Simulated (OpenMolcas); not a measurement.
## Fe²⁺: multiconfigurational calculation

Fe²⁺, among 6 point charges of −1.3 e at 1.66 Å, octahedron (Oh), whose field is part of the energies. Computed at this level: state-averaged SS-CASPT2, IPEA shift 0.25, imaginary shift 0.1 hartree, closed shells 3s 3p correlated, active space 6 electrons in the shell 3d, basis ANO-RCC-VDZP, DKH2 scalar Hamiltonian, spin-orbit coupling by RASSI with atomic mean-field integrals (OpenMolcas).

The input:
```
&GATEWAY
Coord
1

Fe 0.0 0.0 0.0
Basis=ANO-RCC-VDZP
Group=XYZ
NoMove
AngMom=0.0 0.0 0.0
AMFI
XField
3 Angstrom 0
1.660000 0.000000 0.000000 -1.300000
0.000000 1.660000 0.000000 -1.300000
0.000000 0.000000 1.660000 -1.300000
&SEWARD
&RASSCF
FileOrb=start.orb
Symmetry=1
Spin=5
nActEl=6 0 0
Inactive=3 6
Ras2=5 0
CIRoot=5 5 1
SDav=5
CIMx=300
Iter=120 100
PrWF=0.3
OrbListing=Nothing
MaxOrb=0
>>> COPY $Project.JobIph JOB001
&RASSCF
FileOrb=start.orb
Symmetry=1
Spin=3
nActEl=6 0 0
Inactive=3 6
Ras2=5 0
CIRoot=45 45 1
SDav=45
CIMx=300
Iter=120 100
PrWF=0.3
OrbListing=Nothing
MaxOrb=0
>>> COPY $Project.JobIph JOB002
&RASSCF
FileOrb=start.orb
Symmetry=1
Spin=1
nActEl=6 0 0
Inactive=3 6
Ras2=5 0
CIRoot=50 50 1
SDav=50
CIMx=300
Iter=120 100
PrWF=0.3
OrbListing=Nothing
MaxOrb=0
>>> COPY $Project.JobIph JOB003
&RASSI
NrOfJobIphs=3 5 45 50
1 2 3 4 5
1 2 3 4 5 6 7 8 9 10 11 12 13 14 15 16 17 18 19 20 21 22 23 24 25 26 27
28 29 30 31 32 33 34 35 36 37 38 39 40 41 42 43 44 45
1 2 3 4 5 6 7 8 9 10 11 12 13 14 15 16 17 18 19 20 21 22 23 24 25 26 27
28 29 30 31 32 33 34 35 36 37 38 39 40 41 42 43 44 45 46 47 48 49 50
IphNames
JOB001
JOB002
JOB003
EJob
SpinOrbit
DIPRint=1.0
SOCoupling=1000.0
Subsets=2
Property=9
'ANGMOM' 1 'ANGMOM' 2 'ANGMOM' 3 'MLTPL  1' 1 'MLTPL  1' 2 'MLTPL  1' 3
'AMFI' 1 'AMFI' 2 'AMFI' 3
SOProperty=3
'ANGMOM' 1 'ANGMOM' 2 'ANGMOM' 3
>>> COPY JOB001 $Project.JobIph
&CASPT2
Multistate=5 1 2 3 4 5
NoMult
Frozen=2 3
IPEA=0.25
Imaginary=0.1
MaxIter=60
WThr=0.0 0.3 0.05
PrWF=0.5
NoMix
>>> COPY JOB002 $Project.JobIph
&CASPT2
Multistate=45 1 2 3 4 5 6 7 8 9 10 11 12 13 14 15 16 17 18 19 20 21 22
23 24 25 26 27 28 29 30 31 32 33 34 35 36 37 38 39 40 41 42 43 44 45
NoMult
Frozen=2 3
IPEA=0.25
Imaginary=0.1
MaxIter=60
WThr=0.0 0.3 0.05
PrWF=0.5
NoMix
>>> COPY JOB003 $Project.JobIph
&CASPT2
Multistate=50 1 2 3 4 5 6 7 8 9 10 11 12 13 14 15 16 17 18 19 20 21 22
23 24 25 26 27 28 29 30 31 32 33 34 35 36 37 38 39 40 41 42 43 44 45 46
47 48 49 50
NoMult
Frozen=2 3
IPEA=0.25
Imaginary=0.1
MaxIter=60
WThr=0.0 0.3 0.05
PrWF=0.5
NoMix
```

The file start.orb holds starting orbitals from an earlier step. A driver script formed the levels outside the program, from RASSI's spin-orbit matrix and the CASPT2 energies (for multi-state variants, the effective Hamiltonian), averaged over the components of each term or state. The log and the time are those of the CASPT2 step.

Launched with:
```bash
OMP_NUM_THREADS=1 MOLCAS_MEM=1689 MOLCAS_PROJECT=a pymolcas a.inp > a.log  # once for each step of the input, in one work folder
```

Output (extracts):
```
--- CASPT2 ---
Orbital specifications:
      -----------------------

      Symmetry species                           1   2
                                                ag  au
      Frozen orbitals                            2   3
      Inactive orbitals                          1   3
      Active orbitals                            5   0
      Secondary orbitals                         7  13
      Deleted orbitals                           0   0
      Number of basis functions                 15  19
Type of calculation                        SS-CASPT2
      Fock operator                              state-specific
      IPEA shift                                 0.25
      Real shift                                 0.00
      Imaginary shift                            0.10
      The input orbitals will be transformed to quasi-canonical
Reference energy:       -1275.5333180659
      E2 (Non-variational):      -0.3497885284
      Shift correction:          -0.0001943044
      E2 (Variational):          -0.3499828329
      Total energy:           -1275.8833008988
      Residual norm:              0.0000004241
      Reference weight:           0.93583
      Contributions to the CASPT2 correlation energy
      Active & Virtual Only:         -0.1178024134
      One Inactive Excited:          -0.1593943097
      Two Inactive Excited:          -0.0725918054
Reference energy:       -1275.5333180659
      E2 (Non-variational):      -0.3497888403
      Shift correction:          -0.0001942441
      E2 (Variational):          -0.3499830845
      Total energy:           -1275.8833011504
      Residual norm:              0.0000000779
      Reference weight:           0.93583
      Contributions to the CASPT2 correlation energy
      Active & Virtual Only:         -0.1178025162
      One Inactive Excited:          -0.1593945349
      Two Inactive Excited:          -0.0725917892
::    CASPT2 Root  1     Total energy:  -1275.88330090
::    CASPT2 Root  2     Total energy:  -1275.88330115
::    CASPT2 Root  3     Total energy:  -1275.88329744
::    CASPT2 Root  4     Total energy:  -1275.83230537
::    CASPT2 Root  5     Total energy:  -1275.83230218
--- CASPT2 ---
Orbital specifications:
      -----------------------

      Symmetry species                           1   2
                                                ag  au
      Frozen orbitals                            2   3
      Inactive orbitals                          1   3
      Active orbitals                            5   0
      Secondary orbitals                         7  13
      Deleted orbitals                           0   0
      Number of basis functions                 15  19
Type of calculation                        SS-CASPT2
      Fock operator                              state-specific
      IPEA shift                                 0.25
      Real shift                                 0.00
      Imaginary shift                            0.10
      The input orbitals will be transformed to quasi-canonical
Reference energy:       -1275.4545293920
      E2 (Non-variational):      -0.3617442369
      Shift correction:          -0.0001948147
      E2 (Variational):          -0.3619390516
      Total energy:           -1275.8164684436
      Residual norm:              0.0000004052
      Reference weight:           0.93431
      Contributions to the CASPT2 correlation energy
      Active & Virtual Only:         -0.1236833248
      One Inactive Excited:          -0.1634338928
      Two Inactive Excited:          -0.0746270193
Reference energy:       -1275.4545293920
      E2 (Non-variational):      -0.3626186277
      Shift correction:          -0.0001974446
      E2 (Variational):          -0.3628160723
      Total energy:           -1275.8173454643
      Residual norm:              0.0000005505
      Reference weight:           0.93386
      Contributions to the CASPT2 correlation energy
      Active & Virtual Only:         -0.1241652404
      One Inactive Excited:          -0.1637147619
      Two Inactive Excited:          -0.0747386255
::    CASPT2 Root  1     Total energy:  -1275.81646844
::    CASPT2 Root  2     Total energy:  -1275.81734546
::    CASPT2 Root  3     Total energy:  -1275.81529980
::    CASPT2 Root  4     Total energy:  -1275.79884147
::    CASPT2 Root  5     Total energy:  -1275.79870688
::    CASPT2 Root  6     Total energy:  -1275.79923475
::    CASPT2 Root  7     Total energy:  -1275.78503855
::    CASPT2 Root  8     Total energy:  -1275.78588297
::    CASPT2 Root  9     Total energy:  -1275.78594701
::    CASPT2 Root 10     Total energy:  -1275.77277559
::    CASPT2 Root 11     Total energy:  -1275.77246911
::    CASPT2 Root 12     Total energy:  -1275.77575319
::    CASPT2 Root 13     Total energy:  -1275.77607795
::    CASPT2 Root 14     Total energy:  -1275.77602111
::    CASPT2 Root 15     Total energy:  -1275.77437991
::    CASPT2 Root 16     Total energy:  -1275.77370712
::    CASPT2 Root 17     Total energy:  -1275.77535810
::    CASPT2 Root 18     Total energy:  -1275.75478791
::    CASPT2 Root 19     Total energy:  -1275.75399846
::    CASPT2 Root 20     Total energy:  -1275.75393366
::    CASPT2 Root 21     Total energy:  -1275.75431670
::    CASPT2 Root 22     Total energy:  -1275.74002873
::    CASPT2 Root 23     Total energy:  -1275.73985968
::    CASPT2 Root 24     Total energy:  -1275.73989194
::    CASPT2 Root 25     Total energy:  -1275.73387956
::    CASPT2 Root 26     Total energy:  -1275.73399629
::    CASPT2 Root 27     Total energy:  -1275.72452987
::    CASPT2 Root 28     Total energy:  -1275.72533997
::    CASPT2 Root 29     Total energy:  -1275.72502847
::    CASPT2 Root 30     Total energy:  -1275.72538020
--- CASPT2 ---
Orbital specifications:
      -----------------------

      Symmetry species                           1   2
                                                ag  au
      Frozen orbitals                            2   3
      Inactive orbitals                          1   3
      Active orbitals                            5   0
      Secondary orbitals                         7  13
      Deleted orbitals                           0   0
      Number of basis functions                 15  19
Type of calculation                        SS-CASPT2
      Fock operator                              state-specific
      IPEA shift                                 0.25
      Real shift                                 0.00
      Imaginary shift                            0.10
      The input orbitals will be transformed to quasi-canonical
Reference energy:       -1275.4329455400
      E2 (Non-variational):      -0.3584831901
      Shift correction:          -0.0001700088
      E2 (Variational):          -0.3586531989
      Total energy:           -1275.7915987389
      Residual norm:              0.0000001268
      Reference weight:           0.93821
      Contributions to the CASPT2 correlation energy
      Active & Virtual Only:         -0.1232159747
      One Inactive Excited:          -0.1609327614
      Two Inactive Excited:          -0.0743344539
Reference energy:       -1275.4090695765
      E2 (Non-variational):      -0.3584527757
      Shift correction:          -0.0001781485
      E2 (Variational):          -0.3586309242
      Total energy:           -1275.7677005007
      Residual norm:              0.0000002900
      Reference weight:           0.93641
      Contributions to the CASPT2 correlation energy
      Active & Virtual Only:         -0.1208474924
      One Inactive Excited:          -0.1668261196
      Two Inactive Excited:          -0.0707791638
::    CASPT2 Root  1     Total energy:  -1275.79159874
::    CASPT2 Root  2     Total energy:  -1275.76770050
::    CASPT2 Root  3     Total energy:  -1275.76777425
::    CASPT2 Root  4     Total energy:  -1275.76725203
::    CASPT2 Root  5     Total energy:  -1275.74624075
::    CASPT2 Root  6     Total energy:  -1275.74622348
::    CASPT2 Root  7     Total energy:  -1275.74622894
::    CASPT2 Root  8     Total energy:  -1275.73440828
::    CASPT2 Root  9     Total energy:  -1275.73517254
::    CASPT2 Root 10     Total energy:  -1275.73539533
::    CASPT2 Root 11     Total energy:  -1275.72508545
::    CASPT2 Root 12     Total energy:  -1275.72511878
::    CASPT2 Root 13     Total energy:  -1275.72509789
::    CASPT2 Root 14     Total energy:  -1275.72007481
::    CASPT2 Root 15     Total energy:  -1275.71912751
::    CASPT2 Root 16     Total energy:  -1275.71916451
::    CASPT2 Root 17     Total energy:  -1275.71382349
::    CASPT2 Root 18     Total energy:  -1275.69564154
::    CASPT2 Root 19     Total energy:  -1275.69571514
::    CASPT2 Root 20     Total energy:  -1275.69990333
::    CASPT2 Root 21     Total energy:  -1275.69948983
::    CASPT2 Root 22     Total energy:  -1275.69963958
::    CASPT2 Root 23     Total energy:  -1275.70345397
::    CASPT2 Root 24     Total energy:  -1275.70345795
::    CASPT2 Root 25     Total energy:  -1275.70358033
::    CASPT2 Root 26     Total energy:  -1275.67869860
::    CASPT2 Root 27     Total energy:  -1275.67277937
::    CASPT2 Root 28     Total energy:  -1275.67284195
::    CASPT2 Root 29     Total energy:  -1275.66956954
::    CASPT2 Root 30     Total energy:  -1275.65742766
```

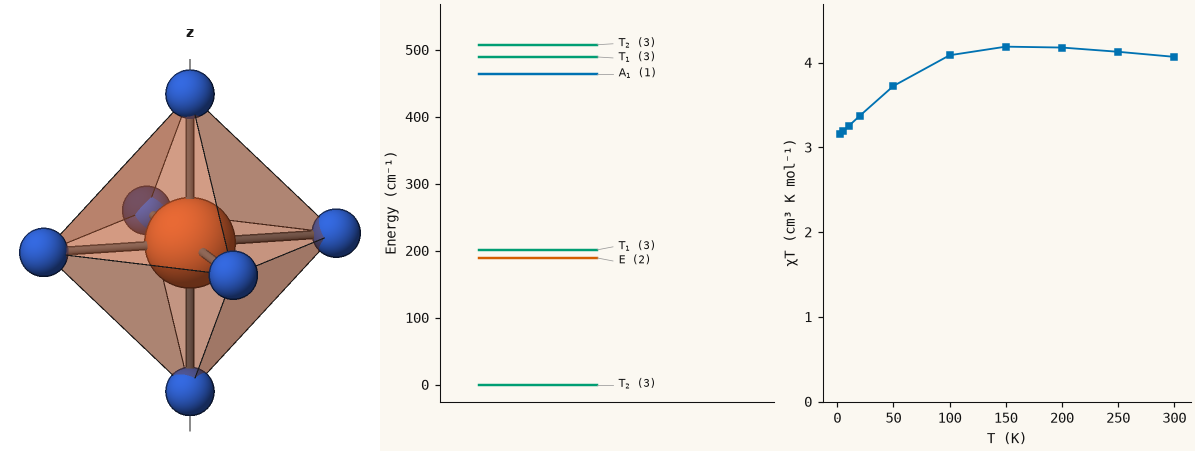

**Figure 1.** Fe²⁺ (3d⁶) among 6 point charges of −1.3 e at 1.66 Å, arranged as: octahedron (Oh), with its levels and susceptibility. Labels give the representation in O, Td, D4 or D3 as the site allows (double group for half-integer spin) where it could be assigned and, in brackets, the degeneracy; spin-free states, where drawn, share the zero of the spin-orbit levels. Powder susceptibility by Van Vleck's formula. The ground level is T₂, 3-fold degenerate, 100 % from states of spin multiplicity 5. The next level lies at 189 cm⁻¹ (E). χT is 3.15 cm³ K mol⁻¹ at 2 K and 4.07 at 300 K, an effective moment of 5.70 μB.

Results in brief:

```tsv
quantity	value
outcome	converged; degenerate states are split by up to 449 cm⁻¹
energy of the lowest spin-free term	−1275.88330 hartree
energy of the lowest spin-orbit level	−1275.88481 hartree
CASPT2 correlation energy	−0.3500 hartree
largest spread among components of a term	449.0 cm⁻¹
lowest reference weight	0.923
hardware	1 CPU thread, shared host
wall time	6.5 s
```

Remarks:

The components of ³T1, which symmetry makes degenerate, are split by 449 cm⁻¹ in CASPT2, and those of 16 more by over 50 cm⁻¹. This is an artefact; the levels of such states rest on averages and are uncertain by about as much. Limits: point charges lack covalency, field too small at true ligand charges; small active space favours high spin, ground spin may be wrong.
